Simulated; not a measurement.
Run report: SbH₃, single-point calculation

System: SbH₃.
Method: RKS PBE-D4/def2-TZVPPD.

The input adds 3 ghost centres (basis functions without nuclei or electrons, not drawn) at the places of a partner molecule, so the energy is that in the basis of the pair. The geometry: rigid move from PBE0-D4/def2-TZVP.

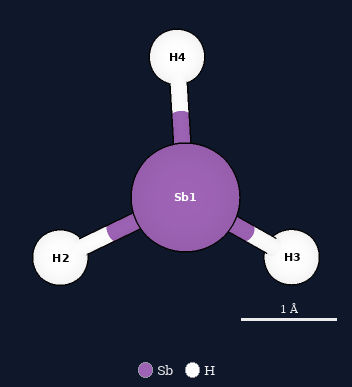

*The structure as given in the input (ball-and-stick view, seen at a tilt; atoms are numbered from 1 in the order of the input). Sticks mark near contacts.*

Bond lengths as drawn: H–Sb 1.71 Å.

**The input**
```yaml
crystal:
  periodic: [false, false, false]
  atoms:
    - {symbol: Sb, position_ang: [0.219989, 0.692887, 1.376346]}
    - {symbol: H, position_ang: [0.970767, -0.775898, 0.937048]}
    - {symbol: H, position_ang: [-1.285418, 0.159021, 0.773731]}
    - {symbol: H, position_ang: [-0.147618, 0.078314, 2.934251]}
basis:
  gaussian:
    orbitals: "def2-TZVPPD.json"
    ghost_atoms:
      - {symbol: Se, position_ang: [0.419401, 0.538297, -2.342727]}
      - {symbol: H, position_ang: [0.846263, -0.852767, -2.158080]}
      - {symbol: H, position_ang: [-0.991843, 0.140165, -2.304433]}
hamiltonian: {xc: pbe, dispersion: d4}
```

Hardware: 4 threads of Arm Neoverse V1, 23 GiB of memory available, shared host.

Run as:
```bash
dft run in.yaml --threads 4 --pin off --events-out ev --progress --plain --max-ram 9574MiB
```

**What the program printed**
```
Functional definition: PBE
  name "PBE"
  cite "Perdew, Burke & Ernzerhof, Phys. Rev. Lett. 77, 3865 (1996) doi:10.1103/PhysRevLett.77.3865"
  parent pbe
  parameter kappa = 0.804
  parameter beta = 0.06672455060314922
  exchange = pbe_x(kappa = kappa, mu = beta*pi^2/3)
  correlation = pbe_c(beta = beta)
1109 factors; their error is unknown
mean field evaluation 1: about -6584.8657 eV, gradient 1.4e1 eV
mean field evaluation 2: about -6584.8584 eV, gradient 1.6e1 eV
mean field evaluation 4: about -6585.6025 eV, gradient 6.9e-1 eV
mean field evaluation 8: about -6585.5929 eV, gradient 1.9e-2 eV
mean field -6585.59289902 eV, -242.0160751639 hartree, gradient 2.2e-5 eV, S^2 0.000000; 0 other end points of the search recorded, 0 dependent functions left out
reference -6585.59294377 eV, -242.0160768085 hartree; 13, 13 occupied and 185, 185 virtual orbitals, 1109 factors
Total energy: -6585.63479229 eV, -242.0176147131 hartree
```

**Results in brief**

| quantity | value |
| --- | --- |
| outcome | converged |
| total energy | −6585.6348 eV |
| mean-field energy | −6585.5929 eV |
| dispersion energy | −0.0418 eV |
| SCF solution under orbital rotations | stable |
| wall time | 1.1 s (CPU time 3.6 s) |
| peak memory | 0.42 GiB |
